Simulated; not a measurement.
# Structure of KCdF₃

KCdF₃, cubic, space group Pm3̄m (No. 221); a = 4.385 Å. The picture shows the structure after relaxing cell and atoms with PBEsol.

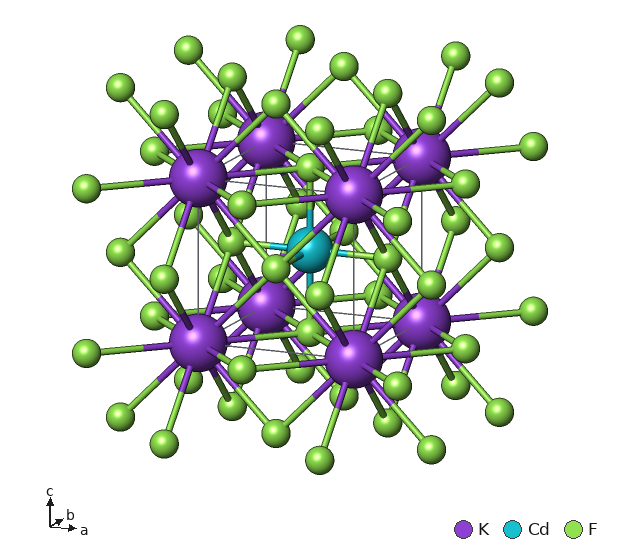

Thin lines mark the conventional cell. Atoms beyond the cell are drawn where they complete the neighbours of those inside.

Around each K lie twelve F, at the corners of a regular cuboctahedron, 3.10 Å away. Each Cd has six F neighbours, 2.19 Å away, at the corners of a regular octahedron. The KF₁₂ cuboctahedra share faces and corners with one another. The CdF₆ octahedra share corners with one another. Each F is bound to two Cd and four K. The bonds link all atoms into one three-dimensional net.

The conventional cell holds 1 formula unit in 84.3 Å³, which makes a density of 4.11 g/cm³. The structure is taken as given: this run doesn't tell whether it is the form that the compound takes at room conditions.

The run (cell relaxation, PBEsol, KCdF3, 5 atoms, k-mesh 6×6×6, cutoff 420 eV) took 2.7 s on 4 threads of Arm Neoverse V2, shared host.
